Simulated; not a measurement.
## Geometry relaxation of SiH2BrF3 (part 1 of 2)

System: SiH2BrF3.
Method: RKS PBE0-D4/def2-TZVP.

The geometry is a transition state displaced along its imaginary mode. The reaction was set up to form Si1–F7 and Br2–H6 and to break Si1–Br2 and H6–F7 (atoms counted from 1 in the order of the input); sticks are drawn by distance alone. Figures and captions count atoms from 1; the log counts them from 0 in places.

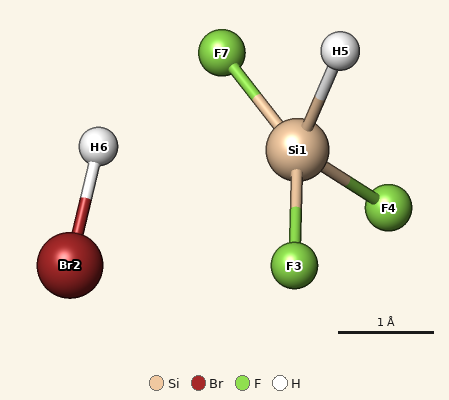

Figure 1. The starting structure (ball-and-stick view, seen at a tilt; atoms are numbered from 1 in the order of the input).

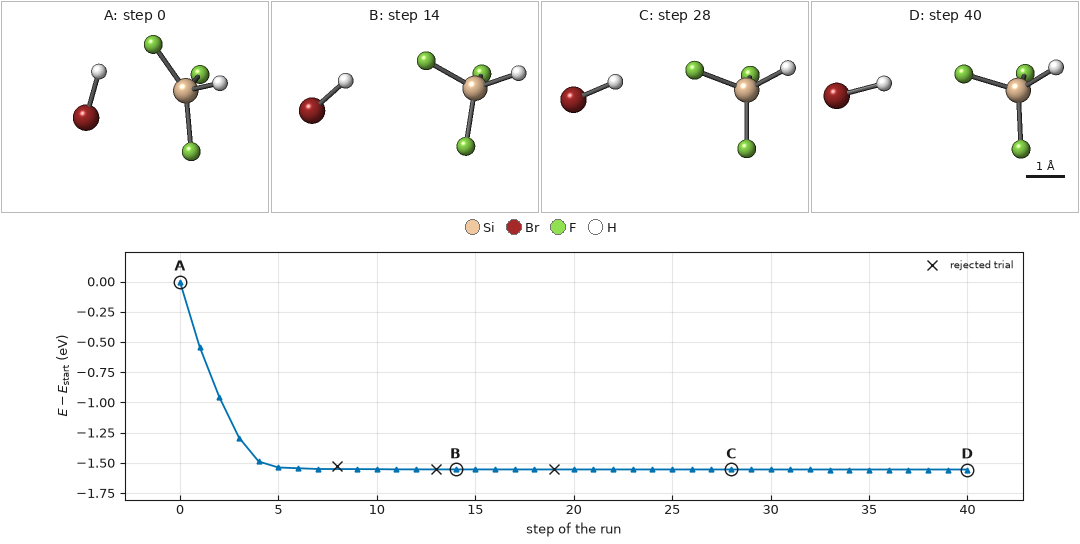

Figure 2. Frames of the relaxation (ball-and-stick view, seen at a tilt) above the curves, on which the letters mark them (the first geometry is step 0 here and step 1 in the log).

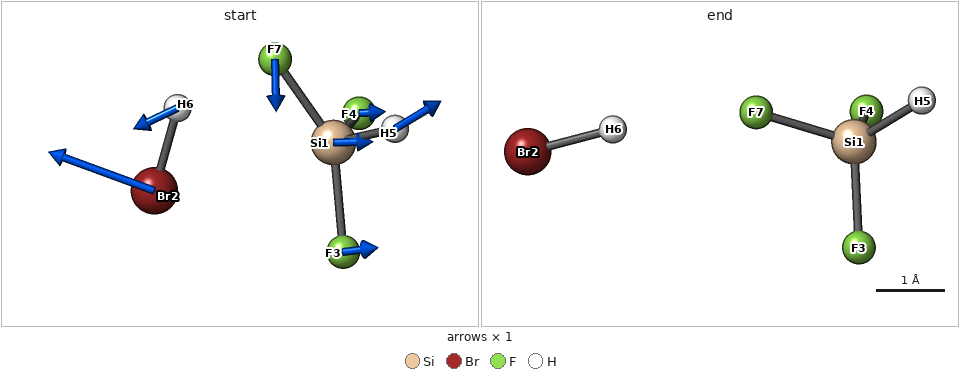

Figure 3. Before (left) and after (right) the relaxation, at one scale (ball-and-stick view, seen at a tilt). The blue arrows give the displacements, at true length. The atom that moves furthest after the best rigid fit is Br2 (1.70 Å). By element the largest moves are Br 1.70 Å, H 0.83 Å, F 0.79 Å, Si 0.60 Å. Among the contacts that change: Br2–H6 1.352 → 1.422 Å, Si1–F3 1.632 → 1.571 Å, Si1–F4 1.590 → 1.571 Å, Si1–F7 1.562 → 1.580 Å. Among the angles that change: F3–Si1–F7 148.2° → 107.8°, H5–Si1–F7 92.0° → 110.2°, F3–Si1–H5 97.4° → 111.1°. Over 40 geometry steps the energy falls by 1.554 eV. The largest force component goes from 2.7 to 0.0025 eV/Å. The line search rejected the trial steps at points 8, 13, 19 (counted from 0) and went back. (Atoms are counted from 1 in the order of the input.)

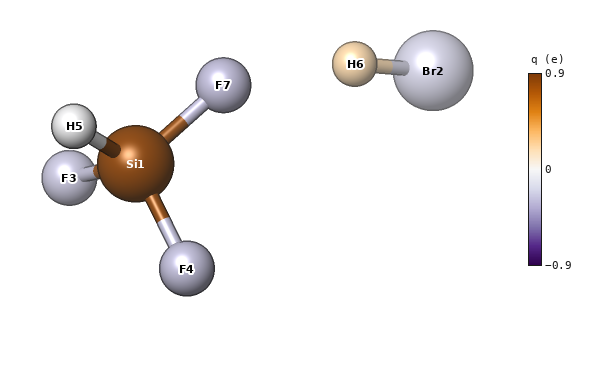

Figure 4. Mulliken charges, as the colour of each atom (ball-and-stick view, seen at a tilt; atoms are numbered from 1 in the order of the input; Mulliken charges depend strongly on the basis). By element: Si +0.85, Br −0.25, F −0.29 to −0.27 and H −0.01 to +0.24 e.

The input and output of the run follow.

**Input file**
```yaml
crystal:
  periodic: [false, false, false]
  atoms:
    - {symbol: Si, position_ang: [-0.138970, 0.590313, -0.167453]}
    - {symbol: Br, position_ang: [-0.095817, -2.170122, 0.084544]}
    - {symbol: F, position_ang: [-1.170387, 0.171891, -1.361272]}
    - {symbol: F, position_ang: [-1.154364, 0.966692, 0.997264]}
    - {symbol: H, position_ang: [0.587232, 1.608015, -0.896288]}
    - {symbol: H, position_ang: [0.855363, -1.396729, 0.654130]}
    - {symbol: F, position_ang: [1.116842, 0.230140, 0.689175]}
basis:
  gaussian: {orbitals: def2-TZVP}
hamiltonian: {xc: pbe0, dispersion: d4}
relax: {f_tol: 0.005, max_steps: 200}
```

Launch command:
```bash
dft run in.yaml --threads 8 --pin off --events-out ev --progress --plain --max-ram 19148MiB
```

**The program's output**
```
Functional definition: PBE0
  name "PBE0"
  cite "Adamo & Barone, J. Chem. Phys. 110, 6158 (1999) doi:10.1063/1.478522"
  cite "Perdew, Burke & Ernzerhof, Phys. Rev. Lett. 77, 3865 (1996) doi:10.1103/PhysRevLett.77.3865"
  parent pbe
  parameter a = 0.25
  parameter kappa = 0.804
  parameter beta = 0.06672455060314922
  exchange = (1 - a)*pbe_x(kappa = kappa, mu = beta*pi^2/3) + a*exact_x
  correlation = pbe_c(beta = beta)
1237 factors; their error is unknown
mean field evaluation 1: about -86091.9181 eV, gradient 5.2e1 eV
mean field evaluation 2: about -86087.1457 eV, gradient 8.0e1 eV
mean field evaluation 4: about -86095.4606 eV, gradient 2.4e0 eV
mean field evaluation 8: about -86095.9673 eV, gradient 9.3e-2 eV
mean field evaluation 16: about -86095.9673 eV, gradient 7.8e-5 eV
mean field -86095.96731710 eV, -3163.9684409607 hartree, gradient 7.8e-5 eV, S^2 0.000000; 0 other end points of the search recorded, 0 dependent functions left out
the calculation of the forces begins
reference -86095.96734247 eV, -3163.9684418930 hartree; 39, 39 occupied and 151, 151 virtual orbitals, 1237 factors
relax step   1: F+E_penalty+E_count = -86096.09863408 eV  Δ(F+E_penalty+E_count) = +0.000e0 eV  max|allowed force component| = 2.725e0 eV/Å  Δτ_max = 0.0000 Å  (27 SCF iters, accepted)
these checks for a lower state are left out or cut short: starts, cluster_reference, orbital_swaps, neighbouring_geometries, increment
1237 factors; their error is unknown
mean field -86096.50658322 eV, -3163.9882586251 hartree, gradient 9.8e-6 eV, S^2 0.000000; 0 other end points of the search recorded, 0 dependent functions left out
[... from here on the field's lines of each further geometry are left out, up to the last ...]
relax step   2: F+E_penalty+E_count = -86096.63718248 eV  Δ(F+E_penalty+E_count) = -5.385e-1 eV  max|allowed force component| = 1.655e0 eV/Å  Δτ_max = 0.1943 Å  (31 SCF iters, accepted)
relax step   3: F+E_penalty+E_count = -86097.05304845 eV  Δ(F+E_penalty+E_count) = -4.159e-1 eV  max|allowed force component| = 1.114e0 eV/Å  Δτ_max = 0.1986 Å  (37 SCF iters, accepted)
relax step   4: F+E_penalty+E_count = -86097.38852006 eV  Δ(F+E_penalty+E_count) = -3.355e-1 eV  max|allowed force component| = 1.101e0 eV/Å  Δτ_max = 0.1951 Å  (38 SCF iters, accepted)
relax step   5: F+E_penalty+E_count = -86097.58665146 eV  Δ(F+E_penalty+E_count) = -1.981e-1 eV  max|allowed force component| = 8.822e-1 eV/Å  Δτ_max = 0.1950 Å  (31 SCF iters, accepted)
relax step   6: F+E_penalty+E_count = -86097.63624792 eV  Δ(F+E_penalty+E_count) = -4.960e-2 eV  max|allowed force component| = 3.921e-1 eV/Å  Δτ_max = 0.1928 Å  (31 SCF iters, accepted)
relax step   7: F+E_penalty+E_count = -86097.64250559 eV  Δ(F+E_penalty+E_count) = -6.258e-3 eV  max|allowed force component| = 2.901e-1 eV/Å  Δτ_max = 0.1362 Å  (30 SCF iters, accepted)
relax step   8: F+E_penalty+E_count = -86097.64880794 eV  Δ(F+E_penalty+E_count) = -6.302e-3 eV  max|allowed force component| = 5.414e-2 eV/Å  Δτ_max = 0.0756 Å  (30 SCF iters, accepted)
relax step   9: F+E_penalty+E_count = -86097.62301377 eV  Δ(F+E_penalty+E_count) = +2.579e-2 eV  max|allowed force component| = 8.850e-1 eV/Å  Δτ_max = 0.1954 Å  (35 SCF iters, rejected (line search))
relax step  10: F+E_penalty+E_count = -86097.64988242 eV  Δ(F+E_penalty+E_count) = -1.074e-3 eV  max|allowed force component| = 5.439e-2 eV/Å  Δτ_max = 0.0427 Å  (31 SCF iters, accepted)
relax step  11: F+E_penalty+E_count = -86097.65043363 eV  Δ(F+E_penalty+E_count) = -5.512e-4 eV  max|allowed force component| = 1.802e-1 eV/Å  Δτ_max = 0.0975 Å  (30 SCF iters, accepted)
relax step  12: F+E_penalty+E_count = -86097.65185945 eV  Δ(F+E_penalty+E_count) = -1.426e-3 eV  max|allowed force component| = 1.782e-2 eV/Å  Δτ_max = 0.0495 Å  (29 SCF iters, accepted)
relax step  13: F+E_penalty+E_count = -86097.65203667 eV  Δ(F+E_penalty+E_count) = -1.772e-4 eV  max|allowed force component| = 6.837e-3 eV/Å  Δτ_max = 0.0276 Å  (31 SCF iters, accepted)
relax step  14: F+E_penalty+E_count = -86097.65202865 eV  Δ(F+E_penalty+E_count) = +8.019e-6 eV  max|allowed force component| = 7.270e-2 eV/Å  Δτ_max = 0.0971 Å  (30 SCF iters, rejected (line search))
relax step  15: F+E_penalty+E_count = -86097.65225115 eV  Δ(F+E_penalty+E_count) = -2.145e-4 eV  max|allowed force component| = 2.156e-2 eV/Å  Δτ_max = 0.0474 Å  (31 SCF iters, accepted)
relax step  16: F+E_penalty+E_count = -86097.65235097 eV  Δ(F+E_penalty+E_count) = -9.982e-5 eV  max|allowed force component| = 4.242e-2 eV/Å  Δτ_max = 0.0540 Å  (30 SCF iters, accepted)
relax step  17: F+E_penalty+E_count = -86097.65243319 eV  Δ(F+E_penalty+E_count) = -8.222e-5 eV  max|allowed force component| = 3.134e-2 eV/Å  Δτ_max = 0.0086 Å  (31 SCF iters, accepted)
relax step  18: F+E_penalty+E_count = -86097.65251472 eV  Δ(F+E_penalty+E_count) = -8.153e-5 eV  max|allowed force component| = 6.980e-3 eV/Å  Δτ_max = 0.0237 Å  (30 SCF iters, accepted)
relax step  19: F+E_penalty+E_count = -86097.65258014 eV  Δ(F+E_penalty+E_count) = -6.541e-5 eV  max|allowed force component| = 1.237e-2 eV/Å  Δτ_max = 0.0428 Å  (31 SCF iters, accepted)
relax step  20: F+E_penalty+E_count = -86097.65245544 eV  Δ(F+E_penalty+E_count) = +1.247e-4 eV  max|allowed force component| = 6.234e-2 eV/Å  Δτ_max = 0.0744 Å  (30 SCF iters, rejected (line search))
relax step  21: F+E_penalty+E_count = -86097.65261593 eV  Δ(F+E_penalty+E_count) = -3.579e-5 eV  max|allowed force component| = 1.636e-2 eV/Å  Δτ_max = 0.0357 Å  (31 SCF iters, accepted)
relax step  22: F+E_penalty+E_count = -86097.65263278 eV  Δ(F+E_penalty+E_count) = -1.685e-5 eV  max|allowed force component| = 1.571e-2 eV/Å  Δτ_max = 0.0202 Å  (31 SCF iters, accepted)
relax step  23: F+E_penalty+E_count = -86097.65265361 eV  Δ(F+E_penalty+E_count) = -2.083e-5 eV  max|allowed force component| = 1.699e-2 eV/Å  Δτ_max = 0.0205 Å  (30 SCF iters, accepted)
relax step  24: F+E_penalty+E_count = -86097.65267820 eV  Δ(F+E_penalty+E_count) = -2.459e-5 eV  max|allowed force component| = 1.934e-2 eV/Å  Δτ_max = 0.0302 Å  (31 SCF iters, accepted)
relax step  25: F+E_penalty+E_count = -86097.65269498 eV  Δ(F+E_penalty+E_count) = -1.678e-5 eV  max|allowed force component| = 1.744e-2 eV/Å  Δτ_max = 0.0177 Å  (31 SCF iters, accepted)
relax step  26: F+E_penalty+E_count = -86097.65271726 eV  Δ(F+E_penalty+E_count) = -2.228e-5 eV  max|allowed force component| = 2.332e-2 eV/Å  Δτ_max = 0.0221 Å  (30 SCF iters, accepted)
relax step  27: F+E_penalty+E_count = -86097.65274333 eV  Δ(F+E_penalty+E_count) = -2.608e-5 eV  max|allowed force component| = 2.582e-2 eV/Å  Δτ_max = 0.0266 Å  (30 SCF iters, accepted)
relax step  28: F+E_penalty+E_count = -86097.65277152 eV  Δ(F+E_penalty+E_count) = -2.819e-5 eV  max|allowed force component| = 2.642e-2 eV/Å  Δτ_max = 0.0195 Å  (30 SCF iters, accepted)
relax step  29: F+E_penalty+E_count = -86097.65281521 eV  Δ(F+E_penalty+E_count) = -4.369e-5 eV  max|allowed force component| = 3.174e-2 eV/Å  Δτ_max = 0.0314 Å  (30 SCF iters, accepted)
relax step  30: F+E_penalty+E_count = -86097.65285123 eV  Δ(F+E_penalty+E_count) = -3.602e-5 eV  max|allowed force component| = 3.008e-2 eV/Å  Δτ_max = 0.0232 Å  (31 SCF iters, accepted)
relax step  31: F+E_penalty+E_count = -86097.65289398 eV  Δ(F+E_penalty+E_count) = -4.275e-5 eV  max|allowed force component| = 2.635e-2 eV/Å  Δτ_max = 0.0282 Å  (30 SCF iters, accepted)
relax step  32: F+E_penalty+E_count = -86097.65292872 eV  Δ(F+E_penalty+E_count) = -3.474e-5 eV  max|allowed force component| = 2.679e-2 eV/Å  Δτ_max = 0.0283 Å  (31 SCF iters, accepted)
relax step  33: F+E_penalty+E_count = -86097.65295542 eV  Δ(F+E_penalty+E_count) = -2.670e-5 eV  max|allowed force component| = 2.625e-2 eV/Å  Δτ_max = 0.0210 Å  (31 SCF iters, accepted)
relax step  34: F+E_penalty+E_count = -86097.65298559 eV  Δ(F+E_penalty+E_count) = -3.017e-5 eV  max|allowed force component| = 2.342e-2 eV/Å  Δτ_max = 0.0244 Å  (31 SCF iters, accepted)
relax step  35: F+E_penalty+E_count = -86097.65300977 eV  Δ(F+E_penalty+E_count) = -2.418e-5 eV  max|allowed force component| = 2.060e-2 eV/Å  Δτ_max = 0.0252 Å  (31 SCF iters, accepted)
relax step  36: F+E_penalty+E_count = -86097.65302483 eV  Δ(F+E_penalty+E_count) = -1.506e-5 eV  max|allowed force component| = 1.721e-2 eV/Å  Δτ_max = 0.0189 Å  (31 SCF iters, accepted)
relax step  37: F+E_penalty+E_count = -86097.65303680 eV  Δ(F+E_penalty+E_count) = -1.197e-5 eV  max|allowed force component| = 1.294e-2 eV/Å  Δτ_max = 0.0163 Å  (31 SCF iters, accepted)
relax step  38: F+E_penalty+E_count = -86097.65304659 eV  Δ(F+E_penalty+E_count) = -9.783e-6 eV  max|allowed force component| = 9.191e-3 eV/Å  Δτ_max = 0.0167 Å  (32 SCF iters, accepted)
relax step  39: F+E_penalty+E_count = -86097.65305242 eV  Δ(F+E_penalty+E_count) = -5.839e-6 eV  max|allowed force component| = 6.888e-3 eV/Å  Δτ_max = 0.0155 Å  (32 SCF iters, accepted)
relax step  40: F+E_penalty+E_count = -86097.65305492 eV  Δ(F+E_penalty+E_count) = -2.491e-6 eV  max|allowed force component| = 4.922e-3 eV/Å  Δτ_max = 0.0107 Å  (32 SCF iters, accepted)
the calculation of the forces begins
reference -86097.55931033 eV, -3164.0269456330 hartree; 39, 39 occupied and 151, 151 virtual orbitals, 1237 factors
relax step  41: F+E_penalty+E_count = -86097.65305604 eV  Δ(F+E_penalty+E_count) = -1.127e-6 eV  max|allowed force component| = 2.530e-3 eV/Å  Δτ_max = 0.0062 Å  (31 SCF iters, accepted)
1237 factors; their error is unknown
mean field evaluation 320: about -86097.5593 eV, gradient 4.0e-4 eV
mean field -86097.55928090 eV, -3164.0269445512 hartree, gradient 1.0e-5 eV, S^2 0.000000; 1 other end points of the search recorded, 0 dependent functions left out
the calculation of the forces begins
reference -86097.55931033 eV, -3164.0269456330 hartree; 39, 39 occupied and 151, 151 virtual orbitals, 1237 factors
Total energy: -86097.65308548 eV, -3164.0303918061 hartree
Atom 0 at    -0.207107     1.168267    -0.335135 Å, force    -0.000022    -0.001109     0.002334 eV/Å
Atom 1 at     0.396809    -3.492504     0.980715 Å, force     0.000591     0.002524    -0.000652 eV/Å
Atom 2 at    -0.947267     0.737172    -1.651658 Å, force     0.000382    -0.000101    -0.000110 eV/Å
Atom 3 at    -1.272606     1.350962     0.804350 Å, force     0.002088    -0.000226    -0.001601 eV/Å
Atom 4 at     0.559602     2.394173    -0.540003 Å, force    -0.000522    -0.000810     0.000162 eV/Å
Atom 5 at     0.715723    -2.145411     0.654438 Å, force    -0.000590    -0.002530     0.000629 eV/Å
Atom 6 at     0.754746    -0.012460     0.087394 Å, force    -0.001927     0.002252    -0.000763 eV/Å
Dipole moment:     0.162874     0.515526    -0.112944 e Å
```

**Trajectory as extended XYZ (Å, eV, eV/Å), 41 frames, from step=1 to step=41**
```
7
Properties=species:S:1:pos:R:3:forces:R:3 step=1 energy=-86096.09863
Si   -0.1390    0.5903   -0.1675   -2.7253   1.8115  -1.7416
Br   -0.0958   -2.1701    0.0845   -1.9083  -2.0741  -1.0584
F    -1.1704    0.1719   -1.3613    0.8487  -0.2289   0.8730
F    -1.1544    0.9667    0.9973    0.1678  -0.0487  -0.2923
H     0.5872    1.6080   -0.8963   -0.1438   0.6166  -0.2978
H     0.8554   -1.3967    0.6541    1.8932   0.5844   1.2774
F     1.1168    0.2301    0.6892    1.8677  -0.6608   1.2398
7
Properties=species:S:1:pos:R:3:forces:R:3 step=2 energy=-86096.63718
Si   -0.1318    0.6848   -0.2115   -1.6551   1.6262  -0.5694
Br   -0.0992   -2.3578    0.1346   -0.3320  -0.5234  -0.1736
F    -1.1677    0.2247   -1.3675    1.1209  -0.4918   0.7602
F    -1.1516    0.9986    0.9649    0.1894   0.0616  -0.2329
H     0.5346    1.7805   -0.9220   -0.1255   0.1505   0.0550
H     0.8993   -1.5572    0.7391    0.2763  -0.2451   0.2676
F     1.1163    0.2265    0.6626    0.5260  -0.5779  -0.1068
7
Properties=species:S:1:pos:R:3:forces:R:3 step=3 energy=-86097.05305
Si   -0.1292    0.8187   -0.2409   -0.6053   0.7581   0.4424
Br   -0.1122   -2.5545    0.1581    0.4537   0.1629   0.3245
F    -1.1095    0.1880   -1.3360    1.1139  -0.3128   0.4371
F    -1.1508    1.0693    0.9427    0.1545   0.2846  -0.1606
H     0.4751    1.9677   -0.9382   -0.1738  -0.0652   0.1817
H     0.9064   -1.7436    0.8010   -0.4630  -0.5516  -0.2453
F     1.1201    0.2546    0.6133   -0.4800  -0.2760  -0.9798
7
Properties=species:S:1:pos:R:3:forces:R:3 step=4 energy=-86097.38852
Si   -0.1454    0.9481   -0.2526    0.2301  -0.3066   0.6226
Br   -0.0986   -2.7425    0.2085    0.5199   0.2782   0.3741
F    -1.0202    0.1711   -1.3244    0.8184  -0.0651   0.2960
F    -1.1620    1.1717    0.9321    0.1111   0.3635  -0.0938
H     0.4100    2.1331   -0.9283   -0.1612  -0.0877   0.2347
H     0.9138   -1.9212    0.8522   -0.5380  -0.4924  -0.3329
F     1.1022    0.2399    0.5126   -0.9804   0.3101  -1.1007
7
Properties=species:S:1:pos:R:3:forces:R:3 step=5 energy=-86097.58665
Si   -0.1561    1.0450   -0.2549    0.4720  -0.8514   0.2162
Br   -0.0888   -2.9317    0.2547    0.2589   0.1466   0.1930
F    -0.9111    0.1236   -1.3039    0.5015   0.3693   0.3685
F    -1.1671    1.3131    0.9179    0.0051   0.1733  -0.0274
H     0.3312    2.2732   -0.8976   -0.0944  -0.1313   0.0995
H     0.9035   -2.0905    0.8636   -0.2610  -0.2224  -0.1721
F     1.0884    0.2675    0.4203   -0.8822   0.5158  -0.6778
7
Properties=species:S:1:pos:R:3:forces:R:3 step=6 energy=-86097.63625
Si   -0.1646    1.1057   -0.2602    0.2110  -0.3082  -0.0736
Br   -0.0565   -3.1106    0.3189    0.0647   0.0520   0.0525
F    -0.8870    0.1982   -1.3309    0.1977   0.1400   0.2278
F    -1.1776    1.3970    0.9047   -0.0096   0.0228   0.0162
H     0.2995    2.3466   -0.8870   -0.0090  -0.0703   0.0725
H     0.9229   -2.2469    0.8888   -0.0626  -0.0424  -0.0507
F     1.0632    0.3102    0.3657   -0.3921   0.2061  -0.2447
7
Properties=species:S:1:pos:R:3:forces:R:3 step=7 energy=-86097.64251
Si   -0.1683    1.1115   -0.2705   -0.1818  -0.0018   0.1131
Br   -0.0331   -3.1843    0.4310   -0.0505  -0.0455  -0.0126
F    -0.8821    0.2652   -1.3800   -0.0472  -0.1028  -0.0573
F    -1.1862    1.3774    0.8984    0.0103  -0.0277  -0.0196
H     0.3217    2.3551   -0.8215    0.0903   0.2901  -0.1132
H     0.9137   -2.2068    0.8309    0.0517   0.0654   0.0095
F     1.0341    0.2822    0.3118    0.1274  -0.1776   0.0801
7
Properties=species:S:1:pos:R:3:forces:R:3 step=8 energy=-86097.64881
Si   -0.1644    1.1067   -0.2708   -0.0421   0.0357   0.0122
Br   -0.0331   -3.1947    0.4926   -0.0277  -0.0271  -0.0013
F    -0.8703    0.2730   -1.3975   -0.0107  -0.0304  -0.0268
F    -1.1889    1.3443    0.8969   -0.0019  -0.0013   0.0033
H     0.3281    2.3749   -0.7982    0.0130   0.0344  -0.0065
H     0.8956   -2.1588    0.7753    0.0283   0.0429  -0.0015
F     1.0328    0.2548    0.3019    0.0411  -0.0541   0.0204
7
Properties=species:S:1:pos:R:3:forces:R:3 step=9 energy=-86097.62301 accepted=F
Si   -0.1580    1.0898   -0.2702   -0.0095   0.0724  -0.0458
Br   -0.0240   -3.2152    0.6430    0.6582   0.8813  -0.0081
F    -0.8470    0.3004   -1.4424    0.0353   0.0558   0.0424
F    -1.1991    1.2770    0.8926    0.0367   0.0065  -0.0401
H     0.3516    2.3887   -0.7338   -0.0533  -0.1761   0.0613
H     0.8526   -2.0354    0.6301   -0.6585  -0.8850   0.0114
F     1.0238    0.1950    0.2807   -0.0089   0.0452  -0.0211
```

The PBE0-D4/def2-TZVP run behind this (7 atoms in its input) took 69 s of wall time on 8 threads of Arm Neoverse V1. The host was shared, and the program was a development build.
